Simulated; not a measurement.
# NaF (Villiaumite, Fm-3m): from the cell to its phonons

Wanted: phonon frequencies of NaF (Villiaumite, Fm-3m) and what follows from them.

Calculated with an electronic-structure code; DFT PBEsol, scalar-relativistic, plane waves, PAW.

The database entry behind the starting cell differs from later determinations by our own check (0.1 to 0.3 % short, probably kX units), so it need not match the best structure at ambient conditions.

## Step 1: Starting point

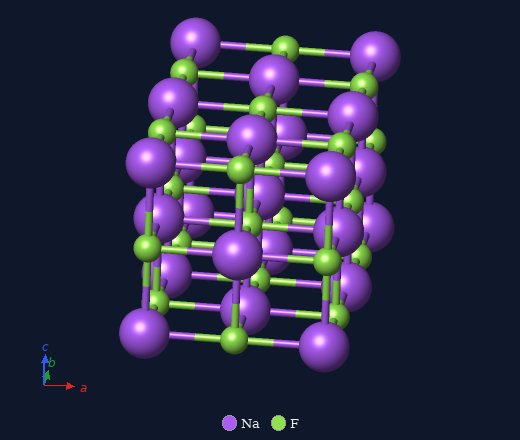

Start, viewed slightly off an axis; sodium purple, fluorine green. 1×2×1 cells are drawn. This picture shows the conventional cell, with its axes. Some periodic images of atoms are drawn too.

## Step 2: Bringing the structure to rest

The cell and atoms are relaxed, since residual forces and stress would shift the frequencies.

input.yaml reads:

```yaml
crystal:
  lattice:
    - [0.0, 2.31, 2.31]
    - [2.31, 0.0, 2.31]
    - [2.31, 2.31, 0.0]
  atoms:
    - { symbol: Na, position: [0.0, 0.0, 0.0] }
    - { symbol: F, position: [0.5, 0.5, 0.5] }
kpoints:
  mp_grid: { grid: [8, 8, 8] }
hamiltonian:
  xc: pbesol
scf:
  occupations: { method: gaussian, width: 0.02 }
output:
  forces: true
  stress: true
  eigenvalues: true
  write_density: true
  write_potential: true
  elf: true
  volumetric_format: npy
relax:
  adjacent_minimum: "off"
  f_tol: 0.005
  max_steps: 80
  cell: { stress_tol: 0.05 }
```

Started as:

```sh
$ dft run input.yaml --threads 4 --pin off --max-ram 7168MiB --backend cpu --events-out ev --progress --plain --runs-dir out
```

Numbers of over 12 decimals in the logs are rounded to 6 here.

Output:

```text
Engine: dft, aarch64-unknown-linux-gnu
Pseudopotentials: kind: paw
Pseudopotential: Na, paw, valence charge 9, recommended cutoff 420 eV (normal), Na.paw
Pseudopotential: F, paw, valence charge 7, recommended cutoff 420 eV (normal), F.paw
Functional definition: PBEsol
  exchange = pbesol_x
  correlation = pbesol_c
Crystal: 2 atoms, lattice volume = 24.653 Å³
Basis set: ecut = 420 eV, 531 PW (Γ), exchange–correlation on 48×48×48 points (8 copies of the dense FFT grid, shifted against one another)
Bands: 12, of which v1, the nominal top of the filled ones, is band 8 counted from 1 (7 counted from 0)
Symmetry: 48 space group operations
Space group: Fm-3m (ITA 225), of the structure as read, at distance tolerance 2.9e-5 Å
k-points: 29 of 512
Non-local potential: Na, projectors of the file, l = 0: 3, l = 1: 2, l = 2: 1
Non-local potential: F, projectors of the file, l = 0: 2, l = 1: 2, l = 2: 1
PAW form: soft (Blöchl's): semilocal exchange-correlation on the pseudo side does not see the compensation charge
PAW frozen core: Na, regenerated for the run's functional, and the local potential with it (the file was generated under x = pbe(κ = 0.804, μ = 0.219515), c = pbe(β = 0.066725))
PAW frozen core: F, regenerated for the run's functional, and the local potential with it (the file was generated under x = pbe(κ = 0.804, μ = 0.219515), c = pbe(β = 0.066725))
PAW one-centre angular grid: Na, 110 points (default); XC on 64 Gauss nodes
PAW one-centre angular grid: F, 110 points (default); XC on 64 Gauss nodes
Initial density: superposition of atomic densities (neutral atoms: chi_scale 0, normalization atom), corrected by the library's trained network
Initial wavefunctions: pseudopotential atomic-orbital guess
Functional: x = pbesol(κ = 0.804, μ = 0.123457), c = pbesol(β = 0.046)
SCF iter   1: F=—  HF=-2278.929622 eV  |F-HF|=—  |Δ(HF+E_count)|=         —  Δρ=1.17e-2  dr2=2.03e-2  ethr=1.77e-3  ⟨swp⟩=5.9  Hψ=1950  notcnv=0
preconditioner: auto → none  [insulator: Δε(μ)=6.070 eV  Ē_g=26.160 eV  σ=0.020 eV  W_gap=1.00  n_scr=8 (ndim 8)  ℏωp=28.0 eV  f_vac=0.108  D(μ)=0.00/eV (n_scr^D=0)  ε∞_Penn≈2.1]
SCF iter   2: F=—  HF=-2278.923306 eV  |F-HF|=—  |Δ(HF+E_count)|=   6.32e-3  Δρ=5.00e-3  dr2=3.39e-3  ethr=1.27e-4  ⟨swp⟩=2.0  Hψ=799  notcnv=0
SCF iter   3: F=—  HF=-2278.922264 eV  |F-HF|=—  |Δ(HF+E_count)|=   1.04e-3  Δρ=4.70e-4  dr2=3.57e-5  ethr=2.12e-5  ⟨swp⟩=2.0  Hψ=548  notcnv=0
SCF iter   4: F=—  HF=-2278.922273 eV  |F-HF|=—  |Δ(HF+E_count)|=   8.57e-6  Δρ=1.11e-4  dr2=6.99e-7  ethr=2.23e-7  ⟨swp⟩=2.0  Hψ=580  notcnv=0
SCF iter   5: F=—  HF=-2278.922276 eV  |F-HF|=—  |Δ(HF+E_count)|=   3.02e-6  Δρ=4.53e-5  dr2=3.61e-7  ethr=4.37e-9  ⟨swp⟩=2.0  Hψ=550  notcnv=0
SCF iter   6: F=-2278.922276 eV  HF=-2278.922276 eV  |F-HF|=3.39e-9  |Δ(HF+E_count)|=   6.78e-8  Δρ=5.81e-6  dr2=5.77e-9  ethr=6.25e-10  ⟨swp⟩=5.1  Hψ=1850  notcnv=0
SCF 1 converged in 6 iterations: F = -2278.922276 eV  dr2 = 5.77e-9
  greatest PAW one-centre occupation: 0.999 electrons in one spin orbital (limit 2), on the Na atom at site 0 (counted from 0), in its partial waves of l = 0
relax step   1: F+E_penalty+E_count = -2278.92227574 eV  Δ(F+E_penalty+E_count) = +0.000e0 eV  max|allowed force component| = 5.555e-30 eV/Å  Δτ_max = 0.0000 Å  P = +0.290 GPa  Ω = 24.653 Å³  (6 SCF iters, dr2 threshold 1.00e-7 eV, accepted)
Crystal: 2 atoms, lattice volume = 24.702 Å³
Initial density: handed on by an earlier stage of this run
Initial wavefunctions: those handed on with the density
iter 1 solved again at ethr=5.01e-8 eV; its pass at ethr=3.10e-3 eV (dr2=8.02e-6 eV) is discarded
SCF iter   1: F=—  HF=-2278.922187 eV  |F-HF|=—  |Δ(HF+E_count)|=         —  Δρ=1.88e-4  dr2=8.93e-6  ethr=5.01e-8  ⟨swp⟩=2.3  Hψ=2363  notcnv=0
preconditioner: auto → none  [insulator: Δε(μ)=6.223 eV  Ē_g=26.242 eV  σ=0.020 eV  W_gap=1.00  n_scr=8 (ndim 8)  ℏωp=28.0 eV  f_vac=0.108  D(μ)=0.00/eV (n_scr^D=0)  ε∞_Penn≈2.1]
SCF iter   2: F=—  HF=-2278.922192 eV  |F-HF|=—  |Δ(HF+E_count)|=   5.75e-6  Δρ=1.41e-4  dr2=2.04e-6  ethr=5.01e-8  ⟨swp⟩=2.0  Hψ=539  notcnv=0
SCF iter   3: F=—  HF=-2278.922192 eV  |F-HF|=—  |Δ(HF+E_count)|=   4.90e-7  Δρ=3.89e-5  dr2=2.17e-7  ethr=1.27e-8  ⟨swp⟩=2.0  Hψ=436  notcnv=0
SCF iter   4: F=-2278.922192 eV  HF=-2278.922192 eV  |F-HF|=3.72e-10  |Δ(HF+E_count)|=   3.95e-8  Δρ=1.31e-5  dr2=2.12e-8  ethr=1.25e-9  ⟨swp⟩=7.9  Hψ=2161  notcnv=0
SCF 2 converged in 4 iterations: F = -2278.922192 eV  dr2 = 2.12e-8
relax step   2: F+E_penalty+E_count = -2278.92219190 eV  Δ(F+E_penalty+E_count) = +8.385e-5 eV  max|allowed force component| = 3.471e-29 eV/Å  Δτ_max = 0.0000 Å  P = +0.177 GPa  Ω = 24.702 Å³  energy of the carried Pulay correction = -1.558e-4 eV  (4 SCF iters, dr2 threshold 2.00e-7 eV, accepted)
Crystal: 2 atoms, lattice volume = 24.780 Å³
iter 1 solved again at ethr=1.31e-7 eV; its pass at ethr=3.10e-3 eV (dr2=2.09e-5 eV) is discarded
SCF iter   1: F=—  HF=-2278.921989 eV  |F-HF|=—  |Δ(HF+E_count)|=         —  Δρ=3.00e-4  dr2=2.31e-5  ethr=1.31e-7  ⟨swp⟩=2.2  Hψ=2361  notcnv=0
preconditioner: auto → none  [insulator: Δε(μ)=6.210 eV  Ē_g=26.216 eV  σ=0.020 eV  W_gap=1.00  n_scr=8 (ndim 8)  ℏωp=27.9 eV  f_vac=0.108  D(μ)=0.00/eV (n_scr^D=0)  ε∞_Penn≈2.1]
SCF iter   2: F=—  HF=-2278.921991 eV  |F-HF|=—  |Δ(HF+E_count)|=   1.82e-6  Δρ=2.25e-4  dr2=5.19e-6  ethr=1.31e-7  ⟨swp⟩=2.0  Hψ=532  notcnv=0
SCF iter   3: F=—  HF=-2278.921990 eV  |F-HF|=—  |Δ(HF+E_count)|=   1.22e-6  Δρ=6.36e-5  dr2=5.95e-7  ethr=3.24e-8  ⟨swp⟩=2.0  Hψ=436  notcnv=0
SCF iter   4: F=-2278.921990 eV  HF=-2278.921990 eV  |F-HF|=2.77e-9  |Δ(HF+E_count)|=   1.06e-7  Δρ=2.15e-5  dr2=6.03e-8  ethr=4.90e-10  ⟨swp⟩=5.9  Hψ=1818  notcnv=0
SCF 3 converged in 4 iterations: F = -2278.921990 eV  dr2 = 6.03e-8
relax step   3: F+E_penalty+E_count = -2278.92198961 eV  Δ(F+E_penalty+E_count) = +2.023e-4 eV  max|allowed force component| = 4.924e-29 eV/Å  Δτ_max = 0.0000 Å  P = +0.001 GPa  Ω = 24.780 Å³  energy of the carried Pulay correction = -4.014e-4 eV  (4 SCF iters, dr2 threshold 7.85e-8 eV, accepted)
Initial wavefunctions: pseudopotential atomic-orbital guess (no wavefunctions were taken with the density)
iter 1 solved again at ethr=4.37e-7 eV; its pass at ethr=3.10e-3 eV (dr2=7.00e-5 eV) is discarded
SCF iter   1: F=—  HF=-2278.922417 eV  |F-HF|=—  |Δ(HF+E_count)|=         —  Δρ=4.86e-5  dr2=1.46e-7  ethr=4.37e-7  ⟨swp⟩=2.7  Hψ=2818  notcnv=0
preconditioner: auto → none  [insulator: Δε(μ)=6.203 eV  Ē_g=26.217 eV  σ=0.020 eV  W_gap=1.00  n_scr=8 (ndim 8)  ℏωp=27.9 eV  f_vac=0.108  D(μ)=0.00/eV (n_scr^D=0)  ε∞_Penn≈2.1]
SCF iter   2: F=—  HF=-2278.922425 eV  |F-HF|=—  |Δ(HF+E_count)|=   8.53e-6  Δρ=2.71e-5  dr2=9.30e-8  ethr=9.14e-10  ⟨swp⟩=2.0  Hψ=580  notcnv=0
SCF iter   3: F=—  HF=-2278.922425 eV  |F-HF|=—  |Δ(HF+E_count)|=  5.74e-10  Δρ=1.32e-5  dr2=7.79e-9  ethr=5.81e-10  ⟨swp⟩=2.0  Hψ=434  notcnv=0
SCF iter   4: F=—  HF=-2278.922425 eV  |F-HF|=—  |Δ(HF+E_count)|=   8.84e-9  Δρ=4.16e-6  dr2=1.26e-9  ethr=4.87e-11  ⟨swp⟩=2.5  Hψ=594  notcnv=0
SCF iter   5: F=—  HF=-2278.922425 eV  |F-HF|=—  |Δ(HF+E_count)|=  8.43e-10  Δρ=1.33e-6  dr2=2.11e-10  ethr=7.87e-12  ⟨swp⟩=2.0  Hψ=551  notcnv=0
SCF iter   6: F=-2278.922425 eV  HF=-2278.922425 eV  |F-HF|=1.36e-12  |Δ(HF+E_count)|=  7.73e-12  Δρ=2.38e-7  dr2=6.82e-12  ethr=1.00e-12  ⟨swp⟩=3.7  Hψ=1548  notcnv=0
SCF 4 converged in 6 iterations: F = -2278.922425 eV  dr2 = 6.82e-12
relax step   4: F+E_penalty+E_count = -2278.92242508 eV  Δ(F+E_penalty+E_count) = -4.355e-4 eV  max|allowed force component| = 4.681e-29 eV/Å  Δτ_max = 0.0000 Å  P = +0.035 GPa  Ω = 24.780 Å³  stress off target by 3.47e-2 GPa  SCF on the basis re-selected at this cell (its energy is not comparable with the rows above)  (6 SCF iters)
basis re-selected at this cell: Δ(F+E_penalty+E_count) = -4.355e-4 eV, ΔP = +0.034 GPa vs the last step (what re-selecting the basis moved, of the pressure what is left beyond the Pulay correction that the steps carried, after the strain that the cell walked since its last selection, with what the two solves' SCF thresholds leave and, on support functions, any second-order correction that the steps lacked; it is no m [...]
SCF converged after 6 iterations
Free energy (F): -2278.922425 eV
Harris-Foulkes:  -2278.922425 eV  (|F-HF|=1.36e-12)
Internal energy: -2278.922425 eV  (E = F + TS)
E sigma→0 (E₀):  -2278.922425 eV
Fermi energy:    4.056790 eV
--- Per-component energies (eV) ---
  E_band       = -232.552241
  E_kinetic    = 328.477749
  E_local      = -1688.852304  (includes V_loc(G=0)·N_el)
  E_nonlocal   = 189.834096
  E_hartree    = 597.507463
  E_xc         = -118.096725
  E_vxc        = -152.459123  (∫ρ·V_xc dr)
  E_paw        = -447.020300  (= ΣΔE_a)
  E_vpaw       = -104.569566  (= ΣTr[D̂ρ^β])
  E_aug_tail   = 0.001978  (compensation charges beyond the density's cutoff)
  E_ewald      = -1140.871518
  E_core_change = 0.097136  (= ΣΔE_core)
  E_smearing   = -0.000000  (= −TS)
  E_closure    = 0.000000  (closes the sum)
  Σ components = -2278.922425   (vs F -2278.922425, Δ=0.00e0)
--- Forces (eV/Å), atoms counted from 1 ---
  atom   1  Na    -0.00000000     0.00000000     0.00000000
  atom   2  F      0.00000000     0.00000000     0.00000000
  max |Σ_I F_I| component: 9.15e-29 eV/Å
--- Stress (GPa, compression-positive) ---
        0.034705      -0.000000      -0.000000
       -0.000000       0.034705      -0.000000
       -0.000000      -0.000000       0.034705
  P = ⅓ Tr σ = 0.0347 GPa (0.347 kbar)
--- Band table (eV; the first three rows and the last of 29) ---
  k-point 0: bands = [... 4 lower, -17.8043, 0.9556, 0.9556, 0.9556, 7.1579, 19.8156, 19.8156, 19.8156]
  k-point 1: bands = [... 4 lower, -17.5968, 0.6536, 0.9172, 0.9172, 7.7083, 18.0432, 20.0569, 20.0569]
  k-point 2: bands = [... 4 lower, -17.3219, 0.0409, 0.8252, 0.8252, 9.0291, 15.9538, 20.5940, 20.5940]
  k-point 28: bands = [... 4 lower, -17.3601, 0.0641, 0.0641, 0.3745, 14.0206, 14.0206, 16.1510, 17.7800]
--- Relaxed structure (3 steps of the walk, 3 accepted, 1 SCFs on fresh bases) ---
  F+E_penalty+E_count = -2278.92242508 eV   max|allowed force component| = 4.681e-29 eV/Å   (the final SCF, on the basis selected at the relaxed cell)
  cell:  # Å, volume = 24.7804 Å³
    - [0, 2.313979, 2.313979]
    - [2.313979, 0, 2.313979]
    - [2.313979, 2.313979, 0]
  atoms:
    - { symbol: Na, position: [0, 0, 0] }
    - { symbol: F, position: [0.500000, 0.500000, 0.500000] }
```

Wall time 0.96 s (4 threads of Arm Neoverse V2, shared host); peak memory 0.27 GiB.

Step by step:

| step | energy less that of the first step (eV) | largest force component (eV/Å) | pressure (GPa) | volume (Å³) |
| --- | --- | --- | --- | --- |
| 1 | 0.0000 | 0.0000 | 0.29 | 24.65 |
| 2 | 0.0001 | 0.0000 | 0.18 | 24.70 |
| 3 | 0.0003 | 0.0000 | 0.00 | 24.78 |
| 4* | -0.0001 | 0.0000 | 0.03 | 24.78 |

Relaxation steps marked * repeat the geometry before them on a plane-wave basis chosen anew for their cell, so energy and pressure can jump there.

Forces are held to the 48 operations that the run works with; a distortion that breaks them can't arise in this run.

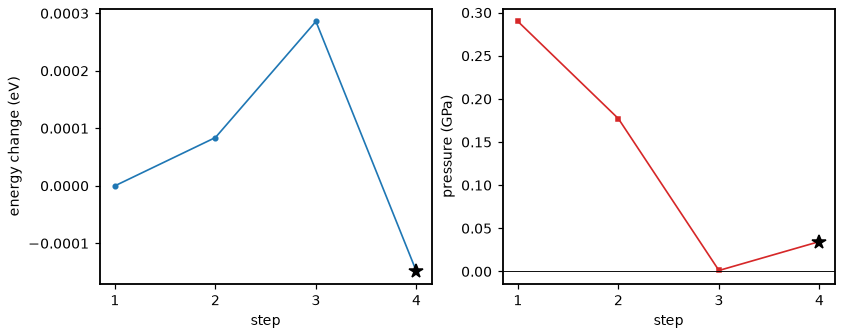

Energy and pressure along the relaxation. Stars mark steps on a basis chosen anew.

| conventional cell, symmetrised | before | after | change |
| --- | --- | --- | --- |
| a (Å) | 4.620 | 4.628 | +0.2 % |
| b (Å) | 4.620 | 4.628 | +0.2 % |
| c (Å) | 4.620 | 4.628 | +0.2 % |
| volume (Å³/atom) | 12.33 | 12.39 | +0.5 % |

Final coordinates:

```
Na F
1.0
     0.00000    2.31398    2.31398
     2.31398    0.00000    2.31398
     2.31398    2.31398    0.00000
Na F
1 1
Direct
  0.00000 0.00000 0.00000
  0.50000 0.50000 0.50000
```

Numbers from this step:

```yaml
pressure: 0.03470 GPa
gap_on_the_k_mesh: 6.202 eV
volume_per_atom: 12.39 Å³
direct_gap_on_mesh: 6.202 eV
```

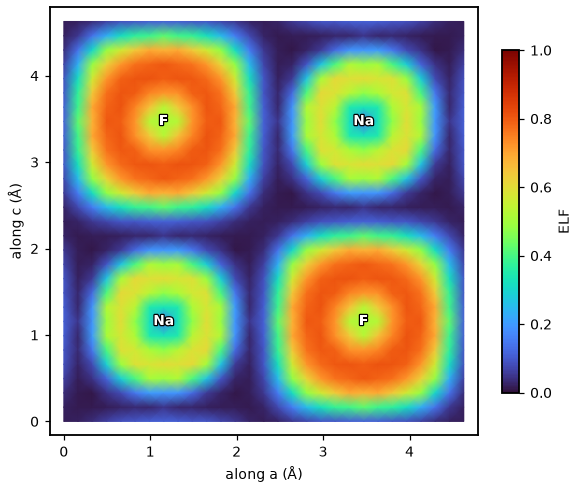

ELF in the ac plane of the conventional cell at fractional y = 0.000, with atoms of Na and F within 0.2 Å of it. It is the smooth field of the valence electrons, not physical close to the nuclei. The map starts off the cell's origin, so that atoms lie inside it.

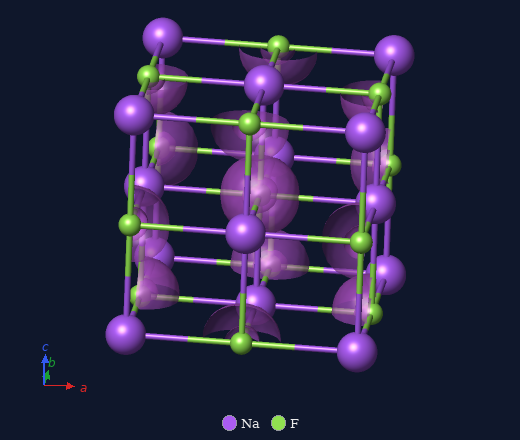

Surface of ELF = 0.73.

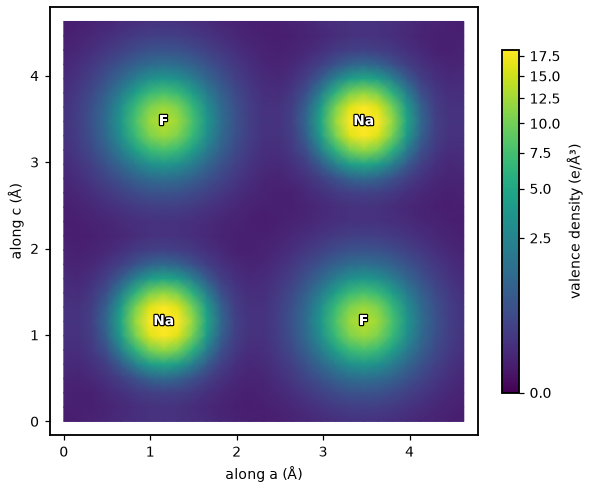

Valence density in the ac plane of the conventional cell at fractional y = 0.000, with atoms of Na and F within 0.2 Å of it. It is the smooth field of the valence electrons, not physical close to the nuclei. The map starts off the cell's origin, so that atoms lie inside it. The colour scale is stretched toward low values.

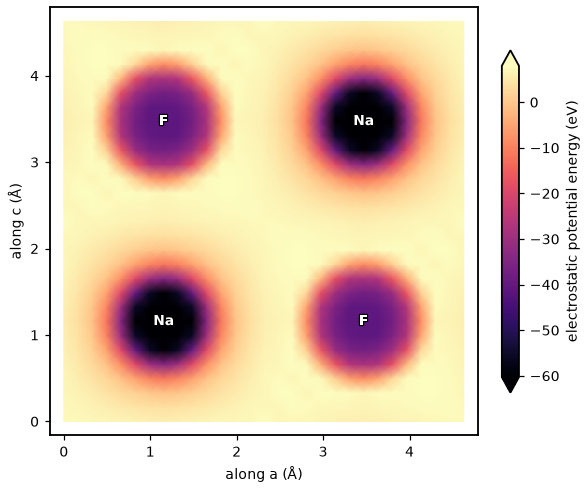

Electrostatic potential energy in the ac plane of the conventional cell at fractional y = 0.000, with atoms of Na and F within 0.2 Å of it. With pseudopotentials it is smooth inside the atoms' cores, unlike the true potential. The map starts off the cell's origin, so that atoms lie inside it.

In this step the volume went from 12.33 to 12.39 Å³/atom.

## Step 3: Relaxing to small forces for the phonons

Phonons need a cell at rest on their own settings, so the relaxation is repeated with tight tolerances on forces and stress on the k mesh and occupations of the first response run.

input.yaml reads:

```yaml
crystal:
  lattice:
    - [0.0, 2.3139794874, 2.3139794874]
    - [2.3139794874, 0.0, 2.3139794874]
    - [2.3139794874, 2.3139794874, 0.0]
  atoms:
    - { symbol: Na, position: [0.0, 0.0, 0.0] }
    - { symbol: F, position: [0.5, 0.5, 0.5] }
kpoints:
  mp_grid: { grid: [8, 8, 8] }
hamiltonian:
  xc: pbesol
scf:
  occupations: { method: fixed }
output:
  forces: true
  stress: true
  eigenvalues: true
relax:
  adjacent_minimum: "off"
  f_tol: 0.001
  max_steps: 60
  cell: { stress_tol: 0.01 }
```

Output:

```text
[...]
Crystal: 2 atoms, lattice volume = 24.780 Å³
Basis set: ecut = 420 eV, 531 PW (Γ), exchange–correlation on 48×48×48 points (8 copies of the dense FFT grid, shifted against one another)
Bands: 12, of which v1, the nominal top of the filled ones, is band 8 counted from 1 (7 counted from 0)
Symmetry: 48 space group operations
[...]
k-points: 29 of 512
[...]
k-point 28: bands = [... 4 lower, -17.3659, 0.0602, 0.0602, 0.3704, 14.0120, 14.0120, 16.1396, 17.7683]
--- Relaxed structure (3 steps of the walk, 3 accepted, 1 SCFs on fresh bases) ---
[...]
cell:  # Å, volume = 24.7958 Å³
    - [0, 2.314457, 2.314457]
    - [2.314457, 0, 2.314457]
    - [2.314457, 2.314457, 0]
  atoms:
    - { symbol: Na, position: [0, 0, 0] }
    - { symbol: F, position: [0.5, 0.5, 0.5] }
[key lines of the parts left out:]
SCF converged after 7 iterations
Free energy (F): -2278.922442 eV
Fermi energy:    0.951023 eV
P = ⅓ Tr σ = 0.0049 GPa (0.049 kbar)
```

It took 0.89 s on 4 threads; peak memory 0.27 GiB; 2.6 s of CPU time.

Little changed from the start: no atom moved by 0.005 Å and no cell edge by 0.1 %.

This step gave:

```yaml
pressure: 0.004910 GPa
gap_on_the_k_mesh: 6.199 eV
volume_per_atom: 12.40 Å³
direct_gap_on_mesh: 6.199 eV
```

The forces vanish by symmetry and the pressure is 0.005 GPa, within the tolerances set. The cell now holds 12.40 Å³/atom.

(Part 1 of 2 ends here.)

[Logs are printed without paths, hosts, clocks, repeated set-up lines and the standing remarks that a program may print on its own settings, such as how far it seeks lower states.]

[Hosts, paths, dates, database ids (printed as entryN), source tags and the programs' standing remarks are cut or masked in the printed files.]
